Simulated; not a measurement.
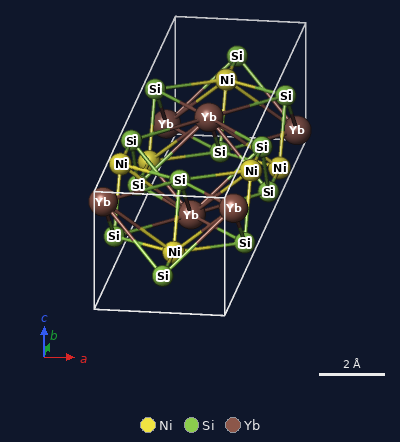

Figure 1. The input geometry (ball-and-stick view of the cell 2 times as large as that of the calculation, set on its symmetry axes, seen at an oblique angle). An atom can appear more than once, as a periodic image.

Run report: YbNiSi₂, single-point calculation (part 1 of 2)

YbNiSi₂ (Cmcm, 8 atoms in the cell), computed with DFT PBE, scalar-relativistic, plane waves, PAW, spin-polarised.

The structure derives from a Materials Project entry. Figures and captions count atoms from 1; the log counts them from 0 in places.

### The input
```yaml
crystal:
  lattice:
    - [2.04424492, -8.47025879, 0.0]
    - [2.04424492, 8.47025879, 0.0]
    - [0.0, 0.0, 3.85531074]
  atoms:
    - { symbol: Ni, position: [0.67557, 0.32443, 0.75], spin: 0.8 }
    - { symbol: Ni, position: [0.32443, 0.67557, 0.25], spin: 0.8 }
    - { symbol: Si, position: [0.540401, 0.459599, 0.75] }
    - { symbol: Si, position: [0.459599, 0.540401, 0.25] }
    - { symbol: Si, position: [0.248353, 0.751647, 0.75] }
    - { symbol: Si, position: [0.751647, 0.248353, 0.25] }
    - { symbol: Yb, position: [0.890053, 0.109947, 0.75] }
    - { symbol: Yb, position: [0.109947, 0.890053, 0.25] }
basis:
  ecutwfc: 420
kpoints:
  mp_grid: { grid: [4, 4, 6] }
hamiltonian:
  xc: pbe
scf:
  occupations: { method: gaussian, width: 0.1 }
  lower_state_search: "off"
output:
  forces: true
  stress: true
  eigenvalues: true
  populations: true
  hubbard: { sites: [{ species: Yb, l: f }] }
magnetization:
  spin_polarized: true
```

Run on 8 threads of AMD EPYC (Zen 5), 32 GiB of memory available, shared host.

Launched with:
```bash
dft run input.yaml --threads 8 --pin off --max-ram 14336MiB --backend cpu --events-out ev --progress --plain --runs-dir out
```

### Output
```
basis.fft_grid_basis auto: the FFT boxes are laid along the combinations [[1, 1, 0], [0, 1, 0], [0, 0, 1]] of the cell's own vectors, 4.088, 8.713 and 3.855 Å long. The dense box has 30×60×27 points. Along the cell's own vectors, as sized, it would have 60×60×27, 2.00 times as many. Of the 8 symmetry operations that the crystal satisfies within crystal.symmetry.tolerance (time reversal apart; of a slab, those that keep its plane) the dense box along the cell's own vectors carries 8, and the one as laid loses 4 of those. basis.fft_grid_basis: typed keeps the cell's own vectors: state it where this run's energies or levels are differenced outside the engine with another run's, or held beside a run that keeps those vectors.
Yb: projections on atomic orbitals take those of the free atom [Kr 4d10] 4f14 5s2 5p6 5d0 6s2, of charge +0.00 (hamiltonian.pseudopotentials.projection_atoms); the dataset's partial waves leave at most 1.5e-4 of an orbital's norm unspanned inside its sphere
Engine: dft, x86_64-unknown-linux-gnu
Pseudopotentials: kind: paw
Pseudopotential: Ni, paw, valence charge 18, recommended cutoff 420 eV (normal), Ni.paw
Pseudopotential: Si, paw, valence charge 4, recommended cutoff 420 eV (normal), Si.paw
Pseudopotential: Yb, paw, valence charge 24, recommended cutoff 420 eV (normal), Yb.paw
Functional definition: PBE
  parameter kappa = 0.804
  parameter beta = 0.06672455060314922
  exchange = pbe_x(kappa = kappa, mu = beta*pi^2/3)
  correlation = pbe_c(beta = beta)
Crystal: 8 atoms, lattice volume = 133.512 Å³
Basis set: ecut = 420 eV, 2635 PW (Γ), FFT grids on a1+a2, a2, a3, exchange–correlation on 60×120×54 points (8 copies of the dense FFT grid, shifted against one another)
Bands: 61, of which v1, the nominal top of the filled ones, is band 50 counted from 1 (49 counted from 0)
Symmetry: 8 space group operations
Space group: Cmcm (ITA 63), of the structure as read, at distance tolerance 5.1e-5 Å
Magnetic group: BNS 63.457 (UNI 555), of the structure as read, at distance tolerance 5.1e-5 Å
k-points: 28 of 96
Non-local potential: Ni, projectors of the file, l = 0: 3, l = 1: 2, l = 2: 3, l = 3: 1
Non-local potential: Si, projectors of the file, l = 0: 2, l = 1: 2, l = 2: 2
Non-local potential: Yb, projectors of the file, l = 0: 3, l = 1: 2, l = 2: 2, l = 3: 3
PAW form: soft (Blöchl's): semilocal exchange-correlation on the pseudo side does not see the compensation charge
PAW one-centre angular grid: Ni, 590 points (default); XC on 64 Gauss nodes
PAW one-centre angular grid: Si, 110 points (default); XC on 64 Gauss nodes
PAW one-centre angular grid: Yb, 590 points (default); XC on 64 Gauss nodes
Initial density: superposition of atomic densities (chi_scale 0.1, normalization cell)
Starting moments: Σ|m| = 1.6 μB on 2 of 8 sites
Initial wavefunctions: pseudopotential atomic-orbital guess
Functional: x = pbe(κ = 0.804, μ = 0.2195149727645171), c = pbe(β = 0.06672455060314922)
SCF iter   1: F=—  HF=-41824.286123 eV  |F-HF|=—  |Δ(HF+E_count)|=         —  Δρ=1.65e-1 (↑1.32e-1 ↓1.65e-1)  dr2=1.27e2  dr2_m=1.79e0  M=0.116 μB ∫|m|=0.273 μB  β_m=0.30  ethr=3.10e-3  ⟨swp⟩=7.4  Hψ=15769  notcnv=0  defer=2
preconditioner: auto → Kerker (q_TF=auto, 2.600 Å⁻¹)  [metal: Δε(μ)=0.001 eV  Ē_g=8.637 eV  σ=0.100 eV  W_gap=0.01  n_scr=44 (ndim 8)  ℏωp=28.7 eV  f_vac=0.000  D(μ)=56.98/eV (n_scr^D=1544)]
spin=Collinear: Kerker preconditioning applied to the charge; magnetization (m = ρ↑ − ρ↓) channel mixes plain (no charge-response kernel on spin).
SCF iter   2: F=—  HF=-41840.952989 eV  |F-HF|=—  |Δ(HF+E_count)|=    1.67e1  Δρ=1.19e-1 (↑1.19e-1 ↓9.56e-2)  dr2=4.05e1  dr2_m=4.46e-1  M=0.332 μB ∫|m|=0.561 μB  β_m=0.30  ethr=3.10e-3  ⟨swp⟩=4.2  Hψ=10959  notcnv=0  defer=181
SCF iter   3: F=—  HF=-41820.666748 eV  |F-HF|=—  |Δ(HF+E_count)|=    2.03e1  Δρ=5.47e-2 (↑4.74e-2 ↓5.47e-2)  dr2=1.02e1  dr2_m=4.39e-1  M=0.242 μB ∫|m|=0.322 μB  β_m=0.30  ethr=3.10e-3  ⟨swp⟩=4.5  Hψ=9528  notcnv=0  defer=266
SCF iter   4: F=—  HF=-41818.638341 eV  |F-HF|=—  |Δ(HF+E_count)|=    2.03e0  Δρ=2.95e-2 (↑2.95e-2 ↓2.63e-2)  dr2=2.84e0  dr2_m=2.63e-1  M=0.204 μB ∫|m|=0.296 μB  β_m=0.30  ethr=3.10e-3  ⟨swp⟩=3.0  Hψ=5564  notcnv=0  defer=264
SCF iter   5: F=—  HF=-41823.631535 eV  |F-HF|=—  |Δ(HF+E_count)|=    4.99e0  Δρ=1.56e-1 (↑1.48e-1 ↓1.56e-1)  dr2=1.24e2  dr2_m=2.34e-1  M=0.112 μB ∫|m|=0.216 μB  β_m=0.30  ethr=2.84e-3  ⟨swp⟩=5.0  Hψ=9042  notcnv=0  defer=256
SCF iter   6: F=—  HF=-41818.870261 eV  |F-HF|=—  |Δ(HF+E_count)|=    4.76e0  Δρ=4.38e-2 (↑4.38e-2 ↓3.34e-2)  dr2=7.22e0  dr2_m=7.28e-2  M=0.131 μB ∫|m|=0.232 μB  β_m=0.30  ethr=2.84e-3  ⟨swp⟩=4.0  Hψ=8129  notcnv=0  defer=176
SCF iter   7: F=—  HF=-41818.607377 eV  |F-HF|=—  |Δ(HF+E_count)|=   2.63e-1  Δρ=2.70e-2 (↑2.70e-2 ↓2.38e-2)  dr2=3.18e0  dr2_m=5.31e-2  M=0.115 μB ∫|m|=0.184 μB  β_m=0.30  ethr=2.84e-3  ⟨swp⟩=2.2  Hψ=4975  notcnv=0  defer=251
SCF iter   8: F=—  HF=-41818.548675 eV  |F-HF|=—  |Δ(HF+E_count)|=   5.87e-2  Δρ=2.42e-2 (↑2.42e-2 ↓1.98e-2)  dr2=2.62e0  dr2_m=3.53e-2  M=0.099 μB ∫|m|=0.157 μB  β_m=0.30  ethr=2.84e-3  ⟨swp⟩=2.0  Hψ=3865  notcnv=0  defer=251
Mixer restart at iter 8: flushing history
spin-set hold released at iteration 8 (site moments contracting): the magnetisation degrees of freedom join the quasi-Newton model from the next iteration; the mixer history was flushed
SCF iter   9: F=—  HF=-41819.755542 eV  |F-HF|=—  |Δ(HF+E_count)|=    1.21e0  Δρ=8.94e-2 (↑8.27e-2 ↓8.94e-2)  dr2=3.77e1  dr2_m=4.23e-2  M=0.095 μB ∫|m|=0.149 μB  β_m=0.15  ethr=2.62e-3  ⟨swp⟩=5.0  Hψ=6639  notcnv=0  defer=284  recentre
SCF iter  10: F=—  HF=-41818.350445 eV  |F-HF|=—  |Δ(HF+E_count)|=    1.41e0  Δρ=1.55e-2 (↑1.55e-2 ↓1.29e-2)  dr2=1.09e0  dr2_m=2.97e-2  M=0.086 μB ∫|m|=0.137 μB  β_m=0.11  ethr=2.62e-3  ⟨swp⟩=3.1  Hψ=6098  notcnv=0  defer=176
SCF iter  11: F=—  HF=-41818.262278 eV  |F-HF|=—  |Δ(HF+E_count)|=   8.82e-2  Δρ=6.28e-3 (↑6.28e-3 ↓3.81e-3)  dr2=6.99e-2  dr2_m=2.39e-2  M=0.075 μB ∫|m|=0.124 μB  β_m=0.19  ethr=1.09e-3  ⟨swp⟩=2.0  Hψ=5534  notcnv=0  defer=226
SCF iter  12: F=—  HF=-41818.293596 eV  |F-HF|=—  |Δ(HF+E_count)|=   3.13e-2  Δρ=1.40e-2 (↑1.14e-2 ↓1.40e-2)  dr2=7.29e-1  dr2_m=1.18e-2  M=0.058 μB ∫|m|=0.096 μB  β_m=0.11  ethr=6.99e-5  ⟨swp⟩=2.0  Hψ=5835  notcnv=0  defer=230
SCF iter  13: F=—  HF=-41818.307221 eV  |F-HF|=—  |Δ(HF+E_count)|=   1.36e-2  Δρ=1.46e-2 (↑1.30e-2 ↓1.46e-2)  dr2=9.72e-1  dr2_m=3.02e-3  M=0.044 μB ∫|m|=0.068 μB  β_m=0.24  ethr=6.99e-5  ⟨swp⟩=2.1  Hψ=5319  notcnv=0  defer=234
SCF iter  14: F=—  HF=-41818.282919 eV  |F-HF|=—  |Δ(HF+E_count)|=   2.43e-2  Δρ=7.60e-3 (↑7.07e-3 ↓7.60e-3)  dr2=2.93e-1  dr2_m=3.93e-4  M=0.027 μB ∫|m|=0.040 μB  β_m=0.22  ethr=6.99e-5  ⟨swp⟩=2.0  Hψ=4493  notcnv=0  defer=234
SCF iter  15: F=—  HF=-41818.291496 eV  |F-HF|=—  |Δ(HF+E_count)|=   8.58e-3  Δρ=9.65e-3 (↑9.20e-3 ↓9.65e-3)  dr2=4.93e-1  dr2_m=8.75e-5  M=0.026 μB ∫|m|=0.035 μB  β_m=0.19  ethr=6.99e-5  ⟨swp⟩=1.2  Hψ=3199  notcnv=0  defer=234
SCF iter  16: F=—  HF=-41818.269088 eV  |F-HF|=—  |Δ(HF+E_count)|=   2.24e-2  Δρ=1.46e-3 (↑1.46e-3 ↓1.37e-3)  dr2=1.25e-2  dr2_m=1.30e-4  M=0.019 μB ∫|m|=0.026 μB  β_m=0.20  ethr=6.99e-5  ⟨swp⟩=1.6  Hψ=3764  notcnv=0  defer=234
SCF iter  17: F=—  HF=-41818.268202 eV  |F-HF|=—  |Δ(HF+E_count)|=   8.86e-4  Δρ=6.69e-4 (↑6.69e-4 ↓4.75e-4)  dr2=2.24e-3  dr2_m=6.37e-5  M=0.016 μB ∫|m|=0.021 μB  β_m=0.40  ethr=1.25e-5  ⟨swp⟩=1.7  Hψ=4712  notcnv=0  defer=221
SCF iter  18: F=—  HF=-41818.271543 eV  |F-HF|=—  |Δ(HF+E_count)|=   3.34e-3  Δρ=3.18e-3 (↑2.96e-3 ↓3.18e-3)  dr2=4.82e-2  dr2_m=1.04e-4  M=0.011 μB ∫|m|=0.015 μB  β_m=0.61  ethr=2.24e-6  ⟨swp⟩=2.1  Hψ=5723  notcnv=0  defer=221  recentre
SCF iter  19: F=—  HF=-41818.268684 eV  |F-HF|=—  |Δ(HF+E_count)|=   2.86e-3  Δρ=6.84e-4 (↑4.59e-4 ↓6.84e-4)  dr2=1.55e-3  dr2_m=1.67e-5  M=0.007 μB ∫|m|=0.009 μB  β_m=0.81  ethr=2.24e-6  ⟨swp⟩=2.0  Hψ=5489  notcnv=0  defer=221
SCF iter  20: F=—  HF=-41818.268607 eV  |F-HF|=—  |Δ(HF+E_count)|=   7.69e-5  Δρ=4.22e-4 (↑4.11e-4 ↓4.22e-4)  dr2=5.87e-4  dr2_m=7.67e-6  M=0.005 μB ∫|m|=0.006 μB  β_m=0.59  ethr=1.55e-6  ⟨swp⟩=2.2  Hψ=5124  notcnv=0  defer=221
SCF iter  21: F=—  HF=-41818.268535 eV  |F-HF|=—  |Δ(HF+E_count)|=   7.14e-5  Δρ=1.32e-4 (↑1.31e-4 ↓1.32e-4)  dr2=5.92e-5  dr2_m=4.97e-6  M=0.004 μB ∫|m|=0.005 μB  β_m=0.56  ethr=5.87e-7  ⟨swp⟩=2.0  Hψ=4496  notcnv=0  defer=221
SCF iter  22: F=—  HF=-41818.268532 eV  |F-HF|=—  |Δ(HF+E_count)|=   3.57e-6  Δρ=9.52e-5 (↑9.52e-5 ↓3.66e-5)  dr2=1.88e-5  dr2_m=1.44e-6  M=0.002 μB ∫|m|=0.003 μB  β_m=0.59  ethr=5.92e-8  ⟨swp⟩=2.0  Hψ=5269  notcnv=0  defer=221
SCF iter  23: F=—  HF=-41818.268531 eV  |F-HF|=—  |Δ(HF+E_count)|=   4.72e-7  Δρ=5.67e-5 (↑5.67e-5 ↓3.11e-5)  dr2=7.46e-6  dr2_m=4.36e-7  M=0.001 μB ∫|m|=0.002 μB  β_m=0.55  ethr=1.88e-8  ⟨swp⟩=1.9  Hψ=4126  notcnv=0  defer=221
SCF iter  24: F=—  HF=-41818.268531 eV  |F-HF|=—  |Δ(HF+E_count)|=   8.47e-7  Δρ=2.00e-5 (↑1.18e-5 ↓2.00e-5)  dr2=1.78e-6  dr2_m=2.96e-8  M=0.000 μB ∫|m|=0.000 μB  β_m=0.55  ethr=7.46e-9  ⟨swp⟩=2.0  Hψ=4774  notcnv=0  defer=221
SCF iter  25: F=—  HF=-41818.268531 eV  |F-HF|=—  |Δ(HF+E_count)|=   7.37e-8  Δρ=9.23e-6 (↑7.21e-6 ↓9.23e-6)  dr2=3.27e-7  dr2_m=1.01e-8  M=0.000 μB ∫|m|=0.000 μB  β_m=0.77  ethr=1.78e-9  ⟨swp⟩=1.2  Hψ=3231  notcnv=0  defer=221
SCF iter  26: F=—  HF=-41818.268531 eV  |F-HF|=—  |Δ(HF+E_count)|=   1.26e-8  Δρ=1.05e-5 (↑8.04e-6 ↓1.05e-5)  dr2=5.15e-7  dr2_m=1.94e-9  M=0.000 μB ∫|m|=0.000 μB  β_m=0.67  ethr=3.27e-10  ⟨swp⟩=2.0  Hψ=4906  notcnv=0  defer=221
iter 27 did not close the SCF: its close was put off for a magnetic moment that had not settled (scf_convergence_deferred on its scf_iter line)
SCF iter  27: F=-41818.268530 eV  HF=-41818.268530 eV  |F-HF|=5.81e-8  |Δ(HF+E_count)|=   3.05e-8  Δρ=4.36e-6 (↑3.13e-6 ↓4.36e-6)  dr2=6.76e-8  dr2_m=5.20e-10  M=-0.000 μB ∫|m|=0.000 μB  β_m=0.83  ethr=1.00e-10  ⟨swp⟩=13.2  Hψ=19446  notcnv=0
SCF iter  28: F=-41818.268530 eV  HF=-41818.268530 eV  |F-HF|=4.37e-8  |Δ(HF+E_count)|=   2.72e-9  Δρ=2.70e-6 (↑2.32e-6 ↓2.70e-6)  dr2=3.46e-8  dr2_m=8.40e-11  M=-0.000 μB ∫|m|=0.000 μB  ethr=6.76e-11  ⟨swp⟩=3.0  Hψ=12189  notcnv=0
WARN: the starting moments were not kept: the SCF closed with an absolute magnetisation of 6.5e-6 μB, where they sum to 1.6 μB in size (2 sites). That is at most 0.1 of that sum. Measured as dr2_m measures the in/out step, that magnetisation stands 2.9e-11 eV from none, at or under the dr2_threshold of 1.0e-7 eV: it is no larger than a step whose dr2_m would equal this threshold. The system may hold no moment; this SCF shows only that its start led to no more than that. To try another start: raise the starting moments (crystal.atoms[].spin, magnetization.per_species, magnetization.initial_magnetization, or on a non-collinear deck that types none of these the spinor_matrix: blocks that start its atoms; where the total moment is fixed, keep their sum and leave initial_magnetization as it is; typed ones take the place of any that the run laid by itself, positive ones on a crystal's lanthanoids without a Hubbard term where scf.initial_density.shell_occupations: [] is typed) or, if the notice of its spin-set hold's release reads "site moments contracting" or "site moments show no strong build", lengthen the hold (scf.mixing.spin_hold: { on: { confirm: 4 } }). Each may lead to a state that holds a moment. A second SCF, from the converged charge density, with the starting moments and any scf.initial_density.shell_occupations laid on it anew, would have followed, and was not run: the deck does not ask for one (magnetization.retry_lost_moments is false, the default). To let it run, set magnetization.retry_lost_moments: true and run the deck again, where that key's refused combinations let it; where memory then withholds it, that run's warning says so.
SCF 1 converged in 28 iterations: F = -41818.268530 eV  dr2 = 3.46e-8
  greatest PAW one-centre occupation: 1.000 electrons in one spin orbital (limit 2), on the Ni atom at site 1 (counted from 0), in its partial waves of l = 1
```

Timing: the PBE single point behind this (8 atoms in its input) needed 3.7 s of wall time on 8 threads of AMD EPYC 9R45 (Zen 5). The machine was shared with other jobs. The program was a development build.
